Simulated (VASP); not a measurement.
## Run report: Cr2O3, band-structure run (part 1 of 3)

- system: Cr2O3 (R-3c, 10 atoms in the cell)
- method: Kohn-Sham DFT of a periodic cell, PBE, VASP PAW PBE potentials, recommended, spin-polarised (VASP 6.6.1)

The structure derives from an entry of the Crystallography Open Database.

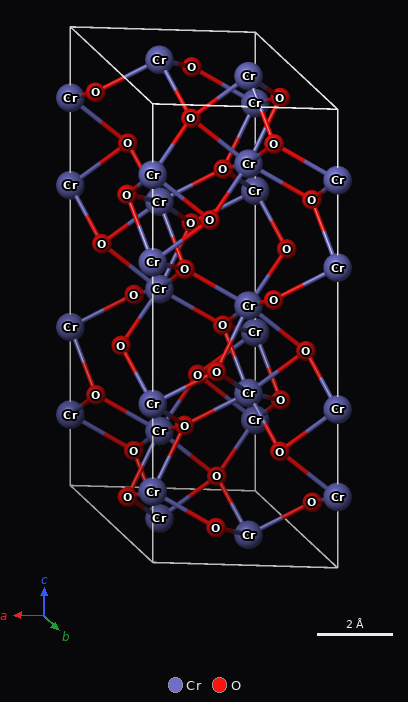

Figure 1. The input geometry (ball-and-stick view of the cell 3 times as large as that of the calculation, set on its symmetry axes, seen at an oblique angle). Near neighbours in the crystal (not all of them lie inside the picture): Cr has 6 O at 1.97 to 2.03 Å; O has 4 Cr at 1.97 to 2.03 Å.

### INCAR
```
PREC = Accurate ; ENCUT = 520
EDIFF = 1E-6 ; ISMEAR = 1
SIGMA = 0.1 ; LREAL = F
LASPH = T ; NELM = 150
ALGO = Normal ; ISIF = 2
LWAVE = F ; LCHARG = F
ISPIN = 2 ; MAGMOM = 3 -3 -3 3 0 0 0 0 0 0
LORBIT = 11 ; LMAXMIX = 4
GGA = PE ; AMIX = 0.2
BMIX = 1E-4 ; AMIX_MAG = 0.8
BMIX_MAG = 1E-4 ; KPAR = 4
```

### KPOINTS
```
Automatic mesh
0
Gamma
  9 9 9
```

### KPOINTS_OPT
```
explicit points
181
Reciprocal
 0.0000000000  0.0000000000  0.0000000000 1
 0.0263157895  0.0000000000  0.0000000000 1
 0.0526315789  0.0000000000  0.0000000000 1
 0.0789473684  0.0000000000  0.0000000000 1
 0.1052631579  0.0000000000  0.0000000000 1
 0.1315789474  0.0000000000  0.0000000000 1
 0.1578947368  0.0000000000  0.0000000000 1
 0.1842105263  0.0000000000  0.0000000000 1
 0.2105263158  0.0000000000  0.0000000000 1
 0.2368421053  0.0000000000  0.0000000000 1
 0.2631578947  0.0000000000  0.0000000000 1
 0.2894736842  0.0000000000  0.0000000000 1
 0.3157894737  0.0000000000  0.0000000000 1
 0.3421052632  0.0000000000  0.0000000000 1
 0.3684210526  0.0000000000  0.0000000000 1
 0.3947368421  0.0000000000  0.0000000000 1
 0.4210526316  0.0000000000  0.0000000000 1
 0.4473684211  0.0000000000  0.0000000000 1
 0.4736842105  0.0000000000  0.0000000000 1
 0.5000000000  0.0000000000  0.0000000000 1
 0.5000000000  0.0000000000  0.0000000000 1
 0.5000000000  0.0122719322 -0.0122719322 1
 0.5000000000  0.0245438644 -0.0245438644 1
 0.5000000000  0.0368157965 -0.0368157965 1
 0.5000000000  0.0490877287 -0.0490877287 1
 0.5000000000  0.0613596609 -0.0613596609 1
 0.5000000000  0.0736315931 -0.0736315931 1
 0.5000000000  0.0859035253 -0.0859035253 1
 0.5000000000  0.0981754574 -0.0981754574 1
 0.5000000000  0.1104473896 -0.1104473896 1
 0.5000000000  0.1227193218 -0.1227193218 1
 0.5000000000  0.1349912540 -0.1349912540 1
 0.5000000000  0.1472631861 -0.1472631861 1
 0.5000000000  0.1595351183 -0.1595351183 1
 0.5000000000  0.1718070505 -0.1718070505 1
 0.5000000000  0.1840789827 -0.1840789827 1
 0.5000000000  0.1963509149 -0.1963509149 1
 0.5000000000  0.2086228470 -0.2086228470 1
 0.5000000000  0.2208947792 -0.2208947792 1
 0.5000000000  0.2331667114 -0.2331667114 1
 0.7668332886  0.5000000000  0.2331667114 1
 0.7527894313  0.5000000000  0.2472105687 1
 0.7387455740  0.5000000000  0.2612544260 1
 0.7247017167  0.5000000000  0.2752982833 1
 0.7106578594  0.5000000000  0.2893421406 1
 0.6966140021  0.5000000000  0.3033859979 1
 0.6825701448  0.5000000000  0.3174298552 1
 0.6685262875  0.5000000000  0.3314737125 1
 0.6544824302  0.5000000000  0.3455175698 1
 0.6404385729  0.5000000000  0.3595614271 1
 0.6263947157  0.5000000000  0.3736052843 1
 0.6123508584  0.5000000000  0.3876491416 1
 0.5983070011  0.5000000000  0.4016929989 1
 0.5842631438  0.5000000000  0.4157368562 1
 0.5702192865  0.5000000000  0.4297807135 1
 0.5561754292  0.5000000000  0.4438245708 1
 0.5421315719  0.5000000000  0.4578684281 1
 0.5280877146  0.5000000000  0.4719122854 1
 0.5140438573  0.5000000000  0.4859561427 1
 0.5000000000  0.5000000000  0.5000000000 1
 0.5000000000  0.5000000000  0.5000000000 1
 0.4736842105  0.4736842105  0.4736842105 1
 0.4473684211  0.4473684211  0.4473684211 1
 0.4210526316  0.4210526316  0.4210526316 1
 0.3947368421  0.3947368421  0.3947368421 1
 0.3684210526  0.3684210526  0.3684210526 1
 0.3421052632  0.3421052632  0.3421052632 1
 0.3157894737  0.3157894737  0.3157894737 1
 0.2894736842  0.2894736842  0.2894736842 1
 0.2631578947  0.2631578947  0.2631578947 1
 0.2368421053  0.2368421053  0.2368421053 1
 0.2105263158  0.2105263158  0.2105263158 1
 0.1842105263  0.1842105263  0.1842105263 1
 0.1578947368  0.1578947368  0.1578947368 1
 0.1315789474  0.1315789474  0.1315789474 1
 0.1052631579  0.1052631579  0.1052631579 1
 0.0789473684  0.0789473684  0.0789473684 1
 0.0526315789  0.0526315789  0.0526315789 1
 0.0263157895  0.0263157895  0.0263157895 1
 0.0000000000  0.0000000000  0.0000000000 1
 0.0000000000  0.0000000000  0.0000000000 1
 0.0192938608  0.0000000000 -0.0192938608 1
 0.0385877217  0.0000000000 -0.0385877217 1
 0.0578815825  0.0000000000 -0.0578815825 1
 0.0771754433  0.0000000000 -0.0771754433 1
 0.0964693041  0.0000000000 -0.0964693041 1
 0.1157631650  0.0000000000 -0.1157631650 1
 0.1350570258  0.0000000000 -0.1350570258 1
 0.1543508866  0.0000000000 -0.1543508866 1
 0.1736447474  0.0000000000 -0.1736447474 1
 0.1929386083  0.0000000000 -0.1929386083 1
 0.2122324691  0.0000000000 -0.2122324691 1
 0.2315263299  0.0000000000 -0.2315263299 1
 0.2508201907  0.0000000000 -0.2508201907 1
 0.2701140516  0.0000000000 -0.2701140516 1
 0.2894079124  0.0000000000 -0.2894079124 1
 0.3087017732  0.0000000000 -0.3087017732 1
 0.3279956340  0.0000000000 -0.3279956340 1
 0.3472894949  0.0000000000 -0.3472894949 1
 0.3665833557  0.0000000000 -0.3665833557 1
 0.6334166443  0.3665833557  0.0000000000 1
 0.6263947157  0.3736052843  0.0000000000 1
 0.6193727870  0.3806272130  0.0000000000 1
 0.6123508584  0.3876491416  0.0000000000 1
 0.6053289297  0.3946710703  0.0000000000 1
 0.5983070011  0.4016929989  0.0000000000 1
 0.5912850724  0.4087149276  0.0000000000 1
 0.5842631438  0.4157368562  0.0000000000 1
 0.5772412151  0.4227587849  0.0000000000 1
 0.5702192865  0.4297807135  0.0000000000 1
 0.5631973578  0.4368026422  0.0000000000 1
 0.5561754292  0.4438245708  0.0000000000 1
 0.5491535005  0.4508464995  0.0000000000 1
 0.5421315719  0.4578684281  0.0000000000 1
 0.5351096432  0.4648903568  0.0000000000 1
 0.5280877146  0.4719122854  0.0000000000 1
 0.5210657859  0.4789342141  0.0000000000 1
 0.5140438573  0.4859561427  0.0000000000 1
 0.5070219286  0.4929780714  0.0000000000 1
 0.5000000000  0.5000000000  0.0000000000 1
 0.5000000000  0.5000000000  0.0000000000 1
 0.5070219286  0.5070219286  0.0122719322 1
 0.5140438573  0.5140438573  0.0245438644 1
 0.5210657859  0.5210657859  0.0368157965 1
 0.5280877146  0.5280877146  0.0490877287 1
 0.5351096432  0.5351096432  0.0613596609 1
 0.5421315719  0.5421315719  0.0736315931 1
 0.5491535005  0.5491535005  0.0859035253 1
 0.5561754292  0.5561754292  0.0981754574 1
 0.5631973578  0.5631973578  0.1104473896 1
 0.5702192865  0.5702192865  0.1227193218 1
 0.5772412151  0.5772412151  0.1349912540 1
 0.5842631438  0.5842631438  0.1472631861 1
 0.5912850724  0.5912850724  0.1595351183 1
 0.5983070011  0.5983070011  0.1718070505 1
 0.6053289297  0.6053289297  0.1840789827 1
 0.6123508584  0.6123508584  0.1963509149 1
 0.6193727870  0.6193727870  0.2086228470 1
 0.6263947157  0.6263947157  0.2208947792 1
 0.6334166443  0.6334166443  0.2331667114 1
 0.6334166443  0.6334166443  0.2331667114 1
 0.6263947157  0.6263947157  0.2472105687 1
 0.6193727870  0.6193727870  0.2612544260 1
 0.6123508584  0.6123508584  0.2752982833 1
 0.6053289297  0.6053289297  0.2893421406 1
 0.5983070011  0.5983070011  0.3033859979 1
 0.5912850724  0.5912850724  0.3174298552 1
 0.5842631438  0.5842631438  0.3314737125 1
 0.5772412151  0.5772412151  0.3455175698 1
 0.5702192865  0.5702192865  0.3595614271 1
 0.5631973578  0.5631973578  0.3736052843 1
 0.5561754292  0.5561754292  0.3876491416 1
 0.5491535005  0.5491535005  0.4016929989 1
 0.5421315719  0.5421315719  0.4157368562 1
 0.5351096432  0.5351096432  0.4297807135 1
 0.5280877146  0.5280877146  0.4438245708 1
 0.5210657859  0.5210657859  0.4578684281 1
 0.5140438573  0.5140438573  0.4719122854 1
 0.5070219286  0.5070219286  0.4859561427 1
 0.5000000000  0.5000000000  0.5000000000 1
 0.5000000000  0.0000000000  0.0000000000 1
 0.5140438573  0.0192938608  0.0192938608 1
 0.5280877146  0.0385877217  0.0385877217 1
 0.5421315719  0.0578815825  0.0578815825 1
 0.5561754292  0.0771754433  0.0771754433 1
 0.5702192865  0.0964693041  0.0964693041 1
 0.5842631438  0.1157631650  0.1157631650 1
 0.5983070011  0.1350570258  0.1350570258 1
 0.6123508584  0.1543508866  0.1543508866 1
 0.6263947157  0.1736447474  0.1736447474 1
 0.6404385729  0.1929386083  0.1929386083 1
 0.6544824302  0.2122324691  0.2122324691 1
 0.6685262875  0.2315263299  0.2315263299 1
 0.6825701448  0.2508201907  0.2508201907 1
 0.6966140021  0.2701140516  0.2701140516 1
 0.7106578594  0.2894079124  0.2894079124 1
 0.7247017167  0.3087017732  0.3087017732 1
 0.7387455740  0.3279956340  0.3279956340 1
 0.7527894313  0.3472894949  0.3472894949 1
 0.7668332886  0.3665833557  0.3665833557 1
 0.0000000000  0.0000000000  0.0000000000 1
```

### POSCAR
```
Cr2O3                                   
1.0
    2.4707402001      1.4264825174      4.6042486794
   -2.4707402001      1.4264825174      4.6042486794
    0.0000000000     -2.8529650350      4.6042486794
  Cr              O             
     4     6
Direct
     0.3453574174114344    0.3453574174114344    0.3453574174114344
     0.1546425825885656    0.1546425825885656    0.1546425825885656
     0.6546425825885656    0.6546425825885656    0.6546425825885656
     0.8453574174114344    0.8453574174114344    0.8453574174114344
     0.5613139032048553    0.9386860967951447    0.2500000000000000
     0.2500000000000000    0.5613139032048553    0.9386860967951447
     0.9386860967951447    0.2500000000000000    0.5613139032048553
     0.4386860967951447    0.0613139032048553    0.7500000000000000
     0.7500000000000000    0.4386860967951447    0.0613139032048553
     0.0613139032048553    0.7500000000000000    0.4386860967951447
```

Run as:
```bash
cat potpaw_PBE.64/Cr_pv/POTCAR potpaw_PBE.64/O/POTCAR > POTCAR
mpirun -np 4 vasp_std > vasp.out
```

### OSZICAR
```
N       E                     dE             d eps       ncg     rms          rms(c)
DAV:   1     0.121721942114E+04    0.12172E+04   -0.47139E+04 17424   0.195E+03
DAV:   2     0.861047628045E+02   -0.11311E+04   -0.10912E+04 17180   0.586E+02
DAV:   3    -0.971161459890E+02   -0.18322E+03   -0.17969E+03 22708   0.208E+02
DAV:   4    -0.105563155700E+03   -0.84470E+01   -0.78235E+01 20200   0.431E+01
DAV:   5    -0.105807445124E+03   -0.24429E+00   -0.24230E+00 21268   0.731E+00    0.438E+01
DAV:   6    -0.882664479387E+02    0.17541E+02   -0.57018E+01 21710   0.473E+01    0.246E+01
DAV:   7    -0.879136239762E+02    0.35282E+00   -0.15468E+01 24358   0.214E+01    0.174E+01
DAV:   8    -0.879386567940E+02   -0.25033E-01   -0.44570E+00 22808   0.163E+01    0.137E+01
DAV:   9    -0.878133157887E+02    0.12534E+00   -0.20273E+00 22714   0.946E+00    0.466E+00
DAV:  10    -0.877883452231E+02    0.24971E-01   -0.30046E-01 23540   0.439E+00    0.881E-01
DAV:  11    -0.877902555763E+02   -0.19104E-02   -0.14198E-02 19706   0.719E-01    0.276E-01
DAV:  12    -0.877898117399E+02    0.44384E-03   -0.14856E-03 22892   0.281E-01    0.165E-01
DAV:  13    -0.877898961478E+02   -0.84408E-04   -0.95695E-04 22924   0.177E-01    0.111E-01
DAV:  14    -0.877898559537E+02    0.40194E-04   -0.68342E-04 22522   0.207E-01    0.384E-02
DAV:  15    -0.877898505842E+02    0.53695E-05   -0.45371E-05 20946   0.461E-02    0.192E-02
DAV:  16    -0.877898487216E+02    0.18626E-05   -0.14121E-05 21168   0.235E-02    0.476E-03
DAV:  17    -0.877898489400E+02   -0.21835E-06   -0.14595E-06  9896   0.792E-03
   1 F= -.87789849E+02 E0= -.87792948E+02  d E =0.929609E-02  mag=    -0.0000
       N       E                     dE             ncg
DAV:   1     0.275669192920E+05   -0.97945E+05    17624
DAV:   2    -0.618166196605E+05   -0.89384E+05    17616
DAV:   3    -0.730203978443E+05   -0.11204E+05    23872
DAV:   4    -0.735617029449E+05   -0.54131E+03    19918
DAV:   5    -0.735790213033E+05   -0.17318E+02    23428
DAV:   6    -0.735795291561E+05   -0.50785E+00    23964
DAV:   7    -0.735795455273E+05   -0.16371E-01    25348
DAV:   8    -0.735795463560E+05   -0.82872E-03    21076
DAV:   9    -0.735795464035E+05   -0.47534E-04    16132
DAV:  10    -0.735795464069E+05   -0.33339E-05    13820
DAV:  11    -0.735795464076E+05   -0.75721E-06    13144
       N       E                     dE             ncg
DAV:   1     0.279103424646E+05   -0.15559E+06    17568
DAV:   2    -0.617435605485E+05   -0.89654E+05    17798
DAV:   3    -0.729896043043E+05   -0.11246E+05    23658
DAV:   4    -0.735791768036E+05   -0.58957E+03    19792
DAV:   5    -0.735985369249E+05   -0.19360E+02    23280
DAV:   6    -0.735991267690E+05   -0.58984E+00    23934
DAV:   7    -0.735991449017E+05   -0.18133E-01    25506
DAV:   8    -0.735991457732E+05   -0.87148E-03    21146
DAV:   9    -0.735991458196E+05   -0.46429E-04    15972
DAV:  10    -0.735991458229E+05   -0.32945E-05    13564
DAV:  11    -0.735991458237E+05   -0.86214E-06    13274
       N       E                     dE             ncg
DAV:   1     0.170125557629E+06   -0.19609E+05     2280
DAV:   2     0.158522227353E+06   -0.11603E+05     2274
DAV:   3     0.157059991322E+06   -0.14622E+04     3082
DAV:   4     0.156992678044E+06   -0.67313E+02     2544
DAV:   5     0.156990470344E+06   -0.22077E+01     3048
DAV:   6     0.156990404402E+06   -0.65942E-01     3060
DAV:   7     0.156990402259E+06   -0.21426E-02     3312
DAV:   8     0.156990402158E+06   -0.10100E-03     2706
DAV:   9     0.156990402153E+06   -0.50733E-05     2088
DAV:  10     0.156990402153E+06   -0.37334E-06     1740
```

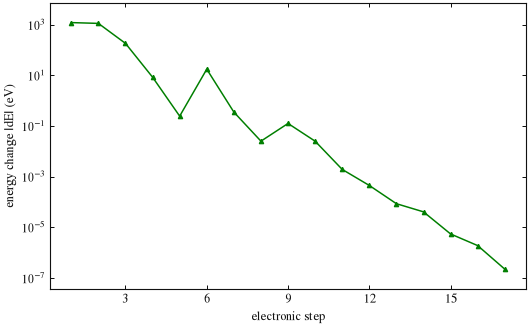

Figure 2. Convergence of the self-consistent field: energy change |dE| against the electronic step. It takes 17 electronic steps. The density is held fixed in the first few steps, and dE rises again when its update begins.

### Parts of OUTCAR
```
PREC = Accurate
   ENCUT = 520
   EDIFF = 1E-6
   ISMEAR = 1
   LREAL = F
   LASPH = T
   NELM = 150
   ISIF = 2
   ISPIN = 2
   LORBIT = 11
   GGA = PE
   AMIX = 0.2
   AMIX_MAG = 0.8

 ion  position               nearest neighbor table
   1  0.345  0.345  0.345-   9 1.97   8 1.97  10 1.97   7 2.03   6 2.03   5 2.03   2 2.63   3 2.87
                             3 2.87   3 2.87
   2  0.155  0.155  0.155-  10 1.97   8 1.97   9 1.97   6 2.03   7 2.03   5 2.03   1 2.63   4 2.87
                             4 2.87   4 2.87
   3  0.655  0.655  0.655-   6 1.97   5 1.97   7 1.97  10 2.03   9 2.03   8 2.03   4 2.63   1 2.87
                             1 2.87   1 2.87
   4  0.845  0.845  0.845-   7 1.97   5 1.97   6 1.97   9 2.03  10 2.03   8 2.03   3 2.63   2 2.87
                             2 2.87   2 2.87
   5  0.561  0.939  0.250-   3 1.97   4 1.97   1 2.03   2 2.03
   6  0.250  0.561  0.939-   3 1.97   4 1.97   2 2.03   1 2.03
   7  0.939  0.250  0.561-   4 1.97   3 1.97   1 2.03   2 2.03
   8  0.439  0.061  0.750-   1 1.97   2 1.97   3 2.03   4 2.03
   9  0.750  0.439  0.061-   1 1.97   2 1.97   4 2.03   3 2.03
  10  0.061  0.750  0.439-   2 1.97   1 1.97   3 2.03   4 2.03

  LATTYP: Found a trigonal (rhomboedric) cell.
 ALAT       =     5.4165039842
 COS(alpha) =     0.5838537132

  Lattice vectors:

 A1 = (   2.4707402001,   1.4264825174,   4.6042486794)
 A2 = (  -2.4707402001,   1.4264825174,   4.6042486794)
 A3 = (   0.0000000000,  -2.8529650350,   4.6042486794)

Analysis of symmetry for initial positions (statically):
=====================================================================
 Subroutine PRICEL returns:
 Original cell was already a primitive cell.

 Routine SETGRP: Setting up the symmetry group for a
 trigonal (rhombohedral) supercell.

 Subroutine GETGRP returns: Found 12 space group operations
 (whereof  6 operations were pure point group operations)
 out of a pool of 12 trial point group operations.

The static configuration has the point symmetry S_6 .
 The point group associated with its full space group is D_3d.

Analysis of symmetry for dynamics (positions and initial velocities):
=====================================================================
 Subroutine PRICEL returns:
 Original cell was already a primitive cell.

 Routine SETGRP: Setting up the symmetry group for a
 trigonal (rhombohedral) supercell.

 Subroutine GETGRP returns: Found 12 space group operations
 (whereof  6 operations were pure point group operations)
 out of a pool of 12 trial point group operations.

The dynamic configuration has the point symmetry S_6 .
 The point group associated with its full space group is D_3d.

Analysis of structural, dynamic, and magnetic symmetry:
=====================================================================
 Subroutine PRICEL returns:
 Original cell was already a primitive cell.

 Routine SETGRP: Setting up the symmetry group for a
 trigonal (rhombohedral) supercell.

 Subroutine GETGRP returns: Found 12 space group operations
 (whereof  6 operations were pure point group operations)
 out of a pool of 12 trial point group operations.

The overall configuration has the point symmetry S_6 .
 The point group associated with its full space group is D_3d.

 Subroutine INISYM returns: Found 12 space group operations
 (whereof  6 operations are pure point group operations),
 and found     1 'primitive' translations

----------------------------------------------------------------------------------------

                                     Primitive cell

  volume of cell :      97.3652

  direct lattice vectors                    reciprocal lattice vectors
     2.470740200  1.426482517  4.604248679     0.202368505  0.116837511  0.072396900
    -2.470740200  1.426482517  4.604248679    -0.202368505  0.116837511  0.072396900
     0.000000000 -2.852965035  4.604248679     0.000000000 -0.233675022  0.072396900

  length of vectors
     5.416503984  5.416503984  5.416503983     0.244633045  0.244633045  0.244633046
```

Run time: the PBE band structure behind this (10 atoms in its input) took 7.5 min of wall time on 4 MPI ranks of Intel Xeon 6975P-C (Granite Rapids). The host was shared, so the time is rough.
